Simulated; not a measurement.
**C2HFN2: a short trajectory**

What does C2HFN2 do in its first 20 fs with a Langevin thermostat, with the temperature set to 500 K?

Computed with an electronic-structure code, Gaussian basis. Level: revPBE/6-31G* with D3(BJ) with three-body dispersion.

## Step 1: The relaxed structure

The geometry comes from an earlier relaxation with PBE0-D4/def2-TZVP; it is a stationary point.

SMILES `FC1N=C=N1`, 6 atoms, charge 0, spin multiplicity 1.

Atoms are counted from 1 here; the program's logs count them from 0.

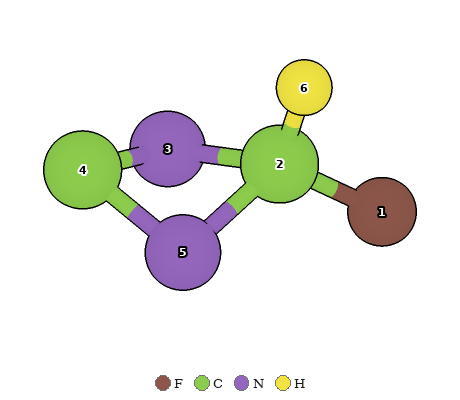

The structure; fluorine brown, carbon green, nitrogen purple, hydrogen yellow; atoms are numbered from 1 in the order of the file.

## Step 2: Dynamics

The input, in.yaml:

```yaml
crystal:
  periodic: [false, false, false]
  atoms:
    - {symbol: F, position_ang: [-1.573868, 0.416610, -0.549702]}
    - {symbol: C, position_ang: [-0.405542, 0.279479, 0.062609]}
    - {symbol: N, position_ang: [0.108134, -1.058204, 0.209836]}
    - {symbol: C, position_ang: [1.438371, -0.690685, 0.134577]}
    - {symbol: N, position_ang: [0.757525, 0.103212, -0.768880]}
    - {symbol: H, position_ang: [-0.324610, 0.949578, 0.911560]}
basis:
  gaussian: {orbitals: "6-31G*"}
hamiltonian: {xc: {name: revPBE}, dispersion: d3bjatm}
md: {timestep: 1 fs, n_steps: 20, ensemble: nvt_langevin, temperature: 500, initial_velocities: maxwell_boltzmann, friction: 0.01, seed: 476}
```

The run is started by

```console
dft run in.yaml --threads 2 --pin off --events-out ev --progress --plain --max-ram 4352MiB
```

The log of the run:

```text
Functional definition: revPBE
  name "revPBE"
  cite "Zhang & Yang, Phys. Rev. Lett. 80, 890 (1998) doi:10.1103/PhysRevLett.80.890"
  cite "Perdew, Burke & Ernzerhof, Phys. Rev. Lett. 77, 3865 (1996) doi:10.1103/PhysRevLett.77.3865"
  parameter kappa = 1.245
  parameter beta = 0.06672455060314922
  exchange = pbe_x(kappa = kappa, mu = beta*pi^2/3)
  correlation = pbe_c(beta = beta)
846 factors; their error is unknown
mean field evaluation 1: about -7777.3885 eV, gradient 3.1e1 eV
mean field evaluation 2: about -7776.5608 eV, gradient 3.7e1 eV
mean field evaluation 4: about -7779.3903 eV, gradient 1.8e0 eV
mean field evaluation 8: about -7779.3942 eV, gradient 2.3e-1 eV
mean field evaluation 16: about -7779.3126 eV, gradient 1.1e-3 eV
mean field -7779.31259273 eV, -285.8844647755 hartree, gradient 2.4e-5 eV, S^2 0.000000; 0 other end points of the search recorded, 0 dependent functions left out
the calculation of the forces begins
reference -7779.31261148 eV, -285.8844654643 hartree; 18, 18 occupied and 59, 59 virtual orbitals, 846 factors
md step     0: t =     0.00 fs  T =   416.7 K  F+E_penalty+E_count = -7779.57258465 eV  E_kin = 0.323150 eV  (29 SCF iters)
these checks for a lower state are left out or cut short: starts, cluster_reference, orbital_swaps, neighbouring_geometries, increment
846 factors; their error is unknown
mean field -7779.32285419 eV, -285.8848418769 hartree, gradient 1.0e-5 eV, S^2 0.000000; 0 other end points of the search recorded, 0 dependent functions left out
the calculation of the forces begins
reference -7779.32287300 eV, -285.8848425682 hartree; 18, 18 occupied and 59, 59 virtual orbitals, 846 factors
md step     1: t =     1.00 fs  T =   497.9 K  F+E_penalty+E_count = -7779.58274169 eV  E_kin = 0.386143 eV  (32 SCF iters, 3 dispersion substeps)
these checks for a lower state are left out or cut short: starts, cluster_reference, orbital_swaps, neighbouring_geometries, increment
846 factors; their error is unknown
mean field evaluation 32: about -7779.2965 eV, gradient 1.0e-5 eV
mean field -7779.29654223 eV, -285.8838749305 hartree, gradient 1.0e-5 eV, S^2 0.000000; 0 other end points of the search recorded, 0 dependent functions left out
the calculation of the forces begins
reference -7779.29656110 eV, -285.8838756237 hartree; 18, 18 occupied and 59, 59 virtual orbitals, 846 factors
md step     2: t =     2.00 fs  T =   475.8 K  F+E_penalty+E_count = -7779.55633822 eV  E_kin = 0.369009 eV  (33 SCF iters, 3 dispersion substeps)
these checks for a lower state are left out or cut short: starts, cluster_reference, orbital_swaps, neighbouring_geometries, increment
846 factors; their error is unknown
mean field -7779.26456906 eV, -285.8826999380 hartree, gradient 1.1e-5 eV, S^2 0.000000; 0 other end points of the search recorded, 0 dependent functions left out
the calculation of the forces begins
reference -7779.26458794 eV, -285.8827006318 hartree; 18, 18 occupied and 59, 59 virtual orbitals, 846 factors
md step     3: t =     3.00 fs  T =   435.0 K  F+E_penalty+E_count = -7779.52437691 eV  E_kin = 0.337402 eV  (32 SCF iters, 3 dispersion substeps)
these checks for a lower state are left out or cut short: starts, cluster_reference, orbital_swaps, neighbouring_geometries, increment
846 factors; their error is unknown
mean field -7779.24748683 eV, -285.8820721776 hartree, gradient 1.2e-5 eV, S^2 0.000000; 0 other end points of the search recorded, 0 dependent functions left out
the calculation of the forces begins
reference -7779.24750569 eV, -285.8820728706 hartree; 18, 18 occupied and 59, 59 virtual orbitals, 846 factors
md step     4: t =     4.00 fs  T =   388.5 K  F+E_penalty+E_count = -7779.50744957 eV  E_kin = 0.301335 eV  (33 SCF iters, 3 dispersion substeps)
these checks for a lower state are left out or cut short: starts, cluster_reference, orbital_swaps, neighbouring_geometries, increment
846 factors; their error is unknown
mean field -7779.24403276 eV, -285.8819452429 hartree, gradient 1.3e-5 eV, S^2 0.000000; 0 other end points of the search recorded, 0 dependent functions left out
the calculation of the forces begins
reference -7779.24405155 eV, -285.8819459336 hartree; 18, 18 occupied and 59, 59 virtual orbitals, 846 factors
md step     5: t =     5.00 fs  T =   399.7 K  F+E_penalty+E_count = -7779.50433003 eV  E_kin = 0.309978 eV  (34 SCF iters, 3 dispersion substeps)
these checks for a lower state are left out or cut short: starts, cluster_reference, orbital_swaps, neighbouring_geometries, increment
846 factors; their error is unknown
mean field -7779.22785251 eV, -285.8813506297 hartree, gradient 1.3e-5 eV, S^2 0.000000; 0 other end points of the search recorded, 0 dependent functions left out
the calculation of the forces begins
reference -7779.22787121 eV, -285.8813513170 hartree; 18, 18 occupied and 59, 59 virtual orbitals, 846 factors
md step     6: t =     6.00 fs  T =   382.1 K  F+E_penalty+E_count = -7779.48861953 eV  E_kin = 0.296347 eV  (34 SCF iters, 3 dispersion substeps)
these checks for a lower state are left out or cut short: starts, cluster_reference, orbital_swaps, neighbouring_geometries, increment
846 factors; their error is unknown
mean field evaluation 64: about -7779.1830 eV, gradient 5.3e-1 eV
mean field -7779.18352631 eV, -285.8797216721 hartree, gradient 1.4e-5 eV, S^2 0.000000; 0 other end points of the search recorded, 0 dependent functions left out
the calculation of the forces begins
reference -7779.18354494 eV, -285.8797223566 hartree; 18, 18 occupied and 59, 59 virtual orbitals, 846 factors
md step     7: t =     7.00 fs  T =   322.5 K  F+E_penalty+E_count = -7779.44473020 eV  E_kin = 0.250097 eV  (34 SCF iters, 3 dispersion substeps)
these checks for a lower state are left out or cut short: starts, cluster_reference, orbital_swaps, neighbouring_geometries, increment
846 factors; their error is unknown
mean field -7779.13250458 eV, -285.8778466581 hartree, gradient 1.6e-5 eV, S^2 0.000000; 0 other end points of the search recorded, 0 dependent functions left out
the calculation of the forces begins
reference -7779.13252316 eV, -285.8778473409 hartree; 18, 18 occupied and 59, 59 virtual orbitals, 846 factors
md step     8: t =     8.00 fs  T =   281.9 K  F+E_penalty+E_count = -7779.39401782 eV  E_kin = 0.218610 eV  (33 SCF iters, 3 dispersion substeps)
these checks for a lower state are left out or cut short: starts, cluster_reference, orbital_swaps, neighbouring_geometries, increment
846 factors; their error is unknown
mean field -7779.10108854 eV, -285.8766921399 hartree, gradient 1.7e-5 eV, S^2 0.000000; 0 other end points of the search recorded, 0 dependent functions left out
the calculation of the forces begins
reference -7779.10110711 eV, -285.8766928223 hartree; 18, 18 occupied and 59, 59 virtual orbitals, 846 factors
md step     9: t =     9.00 fs  T =   246.0 K  F+E_penalty+E_count = -7779.36278104 eV  E_kin = 0.190809 eV  (34 SCF iters, 3 dispersion substeps)
these checks for a lower state are left out or cut short: starts, cluster_reference, orbital_swaps, neighbouring_geometries, increment
846 factors; their error is unknown
mean field -7779.09252724 eV, -285.8763775177 hartree, gradient 1.8e-5 eV, S^2 0.000000; 0 other end points of the search recorded, 0 dependent functions left out
the calculation of the forces begins
reference -7779.09254582 eV, -285.8763782007 hartree; 18, 18 occupied and 59, 59 virtual orbitals, 846 factors
md step    10: t =    10.00 fs  T =   250.8 K  F+E_penalty+E_count = -7779.35420349 eV  E_kin = 0.194523 eV  (34 SCF iters, 3 dispersion substeps)
these checks for a lower state are left out or cut short: starts, cluster_reference, orbital_swaps, neighbouring_geometries, increment
846 factors; their error is unknown
mean field evaluation 96: about -7779.0906 eV, gradient 1.9e-5 eV
mean field -7779.09059211 eV, -285.8763064031 hartree, gradient 1.9e-5 eV, S^2 0.000000; 0 other end points of the search recorded, 0 dependent functions left out
the calculation of the forces begins
reference -7779.09061074 eV, -285.8763070878 hartree; 18, 18 occupied and 59, 59 virtual orbitals, 846 factors
md step    11: t =    11.00 fs  T =   243.3 K  F+E_penalty+E_count = -7779.35202151 eV  E_kin = 0.188726 eV  (34 SCF iters, 3 dispersion substeps)
these checks for a lower state are left out or cut short: starts, cluster_reference, orbital_swaps, neighbouring_geometries, increment
846 factors; their error is unknown
mean field -7779.07675800 eV, -285.8757980089 hartree, gradient 2.0e-5 eV, S^2 0.000000; 0 other end points of the search recorded, 0 dependent functions left out
the calculation of the forces begins
reference -7779.07677669 eV, -285.8757986957 hartree; 18, 18 occupied and 59, 59 virtual orbitals, 846 factors
md step    12: t =    12.00 fs  T =   244.4 K  F+E_penalty+E_count = -7779.33776267 eV  E_kin = 0.189526 eV  (33 SCF iters, 3 dispersion substeps)
these checks for a lower state are left out or cut short: starts, cluster_reference, orbital_swaps, neighbouring_geometries, increment
846 factors; their error is unknown
mean field -7779.06060006 eV, -285.8752042155 hartree, gradient 2.0e-5 eV, S^2 0.000000; 0 other end points of the search recorded, 0 dependent functions left out
the calculation of the forces begins
reference -7779.06061879 eV, -285.8752049039 hartree; 18, 18 occupied and 59, 59 virtual orbitals, 846 factors
md step    13: t =    13.00 fs  T =   166.3 K  F+E_penalty+E_count = -7779.32107588 eV  E_kin = 0.128953 eV  (34 SCF iters, 3 dispersion substeps)
these checks for a lower state are left out or cut short: starts, cluster_reference, orbital_swaps, neighbouring_geometries, increment
846 factors; their error is unknown
mean field -7779.06405229 eV, -285.8753310827 hartree, gradient 1.9e-5 eV, S^2 0.000000; 0 other end points of the search recorded, 0 dependent functions left out
the calculation of the forces begins
reference -7779.06407103 eV, -285.8753317713 hartree; 18, 18 occupied and 59, 59 virtual orbitals, 846 factors
md step    14: t =    14.00 fs  T =   201.0 K  F+E_penalty+E_count = -7779.32404256 eV  E_kin = 0.155853 eV  (35 SCF iters, 3 dispersion substeps)
these checks for a lower state are left out or cut short: starts, cluster_reference, orbital_swaps, neighbouring_geometries, increment
846 factors; their error is unknown
mean field -7779.09346091 eV, -285.8764118296 hartree, gradient 1.8e-5 eV, S^2 0.000000; 0 other end points of the search recorded, 0 dependent functions left out
the calculation of the forces begins
reference -7779.09347962 eV, -285.8764125170 hartree; 18, 18 occupied and 59, 59 virtual orbitals, 846 factors
md step    15: t =    15.00 fs  T =   270.8 K  F+E_penalty+E_count = -7779.35303824 eV  E_kin = 0.209996 eV  (34 SCF iters, 3 dispersion substeps)
these checks for a lower state are left out or cut short: starts, cluster_reference, orbital_swaps, neighbouring_geometries, increment
846 factors; their error is unknown
mean field evaluation 128: about -7779.1345 eV, gradient 4.6e-4 eV
mean field -7779.13447862 eV, -285.8779192024 hartree, gradient 1.7e-5 eV, S^2 0.000000; 0 other end points of the search recorded, 0 dependent functions left out
the calculation of the forces begins
reference -7779.13449727 eV, -285.8779198879 hartree; 18, 18 occupied and 59, 59 virtual orbitals, 846 factors
md step    16: t =    16.00 fs  T =   314.1 K  F+E_penalty+E_count = -7779.39375211 eV  E_kin = 0.243615 eV  (33 SCF iters, 3 dispersion substeps)
these checks for a lower state are left out or cut short: starts, cluster_reference, orbital_swaps, neighbouring_geometries, increment
846 factors; their error is unknown
mean field -7779.16103735 eV, -285.8788952179 hartree, gradient 1.5e-5 eV, S^2 0.000000; 0 other end points of the search recorded, 0 dependent functions left out
the calculation of the forces begins
reference -7779.16105596 eV, -285.8788959016 hartree; 18, 18 occupied and 59, 59 virtual orbitals, 846 factors
846 factors; their error is unknown
mean field evaluation 160: about -7779.1610 eV, gradient 7.8e-3 eV
mean field -7779.16103735 eV, -285.8788952179 hartree, gradient 1.6e-5 eV, S^2 0.000000; 1 other end points of the search recorded, 0 dependent functions left out
the calculation of the forces begins
reference -7779.16105596 eV, -285.8788959016 hartree; 18, 18 occupied and 59, 59 virtual orbitals, 846 factors
md step    17: t =    17.00 fs  T =   343.9 K  F+E_penalty+E_count = -7779.42016783 eV  E_kin = 0.266681 eV  (53 SCF iters, 3 dispersion substeps)
these checks for a lower state are left out or cut short: starts, cluster_reference, orbital_swaps, neighbouring_geometries, increment
846 factors; their error is unknown
mean field -7779.16971256 eV, -285.8792140260 hartree, gradient 1.4e-5 eV, S^2 0.000000; 0 other end points of the search recorded, 0 dependent functions left out
the calculation of the forces begins
reference -7779.16973115 eV, -285.8792147090 hartree; 18, 18 occupied and 59, 59 virtual orbitals, 846 factors
md step    18: t =    18.00 fs  T =   314.3 K  F+E_penalty+E_count = -7779.42874770 eV  E_kin = 0.243784 eV  (34 SCF iters, 3 dispersion substeps)
these checks for a lower state are left out or cut short: starts, cluster_reference, orbital_swaps, neighbouring_geometries, increment
846 factors; their error is unknown
mean field -7779.18169757 eV, -285.8796544668 hartree, gradient 1.2e-5 eV, S^2 0.000000; 0 other end points of the search recorded, 0 dependent functions left out
the calculation of the forces begins
reference -7779.18171616 eV, -285.8796551500 hartree; 18, 18 occupied and 59, 59 virtual orbitals, 846 factors
md step    19: t =    19.00 fs  T =   322.3 K  F+E_penalty+E_count = -7779.44061194 eV  E_kin = 0.249993 eV  (34 SCF iters, 3 dispersion substeps)
these checks for a lower state are left out or cut short: starts, cluster_reference, orbital_swaps, neighbouring_geometries, increment
846 factors; their error is unknown
mean field -7779.20654191 eV, -285.8805674796 hartree, gradient 1.1e-5 eV, S^2 0.000000; 0 other end points of the search recorded, 0 dependent functions left out
the calculation of the forces begins
reference -7779.20656054 eV, -285.8805681641 hartree; 18, 18 occupied and 59, 59 virtual orbitals, 846 factors
846 factors; their error is unknown
mean field evaluation 192: about -7779.2065 eV, gradient 1.1e-5 eV
mean field -7779.20654191 eV, -285.8805674796 hartree, gradient 1.1e-5 eV, S^2 0.000000; 1 other end points of the search recorded, 0 dependent functions left out
the calculation of the forces begins
reference -7779.20656054 eV, -285.8805681641 hartree; 18, 18 occupied and 59, 59 virtual orbitals, 846 factors
md step    20: t =    20.00 fs  T =   371.7 K  F+E_penalty+E_count = -7779.46533923 eV  E_kin = 0.288292 eV  (53 SCF iters, 3 dispersion substeps)
Total energy: -7779.46535785 eV, -285.8900787901 hartree
Atom 0 at    -1.582299     0.474875    -0.486589 Å, force    -0.417145    -0.324739    -0.888521 eV/Å
Atom 1 at    -0.353115     0.260502     0.025761 Å, force    -0.744714    -0.138586    -0.479582 eV/Å
Atom 2 at     0.180749    -1.165905     0.156653 Å, force    -0.845838     0.370184     0.082146 eV/Å
Atom 3 at     1.438234    -0.718945     0.214185 Å, force     1.351391    -0.102066    -0.382269 eV/Å
Atom 4 at     0.778875     0.121682    -0.817624 Å, force    -0.096364    -0.141694     0.594223 eV/Å
Atom 5 at    -0.365943     0.848270     0.917513 Å, force     0.752669     0.336901     1.074002 eV/Å
Dipole moment:    -0.238837     0.277330     0.247018 e Å
```

Run time: 21 s. Hardware: 2 threads of Arm Neoverse V1, shared host.

## Step 3: The trajectory

One row in 1; energies are counted from the first frame:

```csv
time (fs),T (K),potential (meV),C4–N5 (Å)
0.0,417,0.0,1.382
1.0,498,-10.2,1.395
2.0,476,16.2,1.411
3.0,435,48.2,1.430
4.0,389,65.1,1.449
5.0,400,68.3,1.467
6.0,382,84.0,1.484
7.0,322,127.9,1.501
8.0,282,178.6,1.515
9.0,246,209.8,1.527
10.0,251,218.4,1.538
11.0,243,220.6,1.546
12.0,244,234.8,1.549
13.0,166,251.5,1.549
14.0,201,248.5,1.546
15.0,271,219.5,1.540
16.0,314,178.8,1.531
17.0,344,152.4,1.522
18.0,314,143.8,1.511
19.0,322,132.0,1.498
20.0,372,107.2,1.485
```

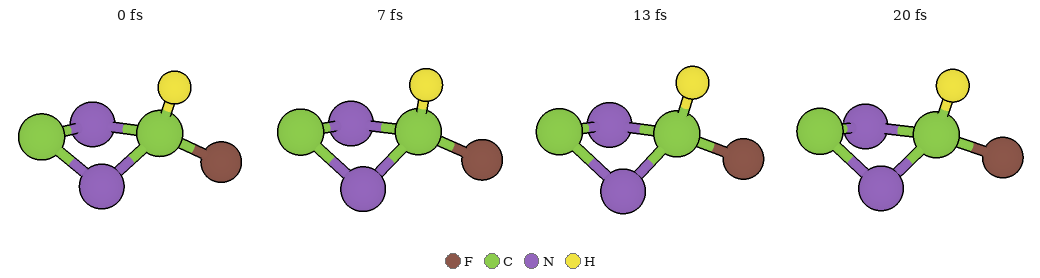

Four frames; sticks are those of the first frame.

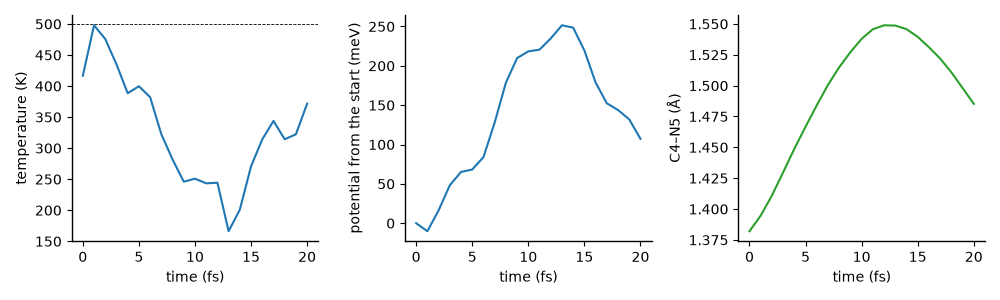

Temperature (the set value dashed), potential energy and the bond that swings most.

Positions (Å) and forces (eV/Å) at 20.0 fs:

```xyz
6

F    -1.582    0.475   -0.487   -0.417   -0.325   -0.889
C    -0.353    0.261    0.026   -0.745   -0.139   -0.480
N     0.181   -1.166    0.157   -0.846    0.370    0.082
C     1.438   -0.719    0.214    1.351   -0.102   -0.382
N     0.779    0.122   -0.818   -0.096   -0.142    0.594
H    -0.366    0.848    0.918    0.753    0.337    1.074
```

## Step 4: Summary of results

```
                         quantity                          value
                           length             20 steps of 1.0 fs
temperature, first and last frame                     417, 372 K
         temperature, second half  mean 277 K, from 166 to 372 K
           swing of the potential                        262 meV
                   range of C4–N5               1.382 to 1.549 Å
```

**Reading.** The temperature starts at 417 K and ranges from 166 to 498 K; in so small a system it swings widely. The first value differs from the one set because the log counts other degrees of freedom than the draw of velocities did. C4–N5 swings most, by 0.17 Å; no bond breaks. A run of 20 fs gives no averages.
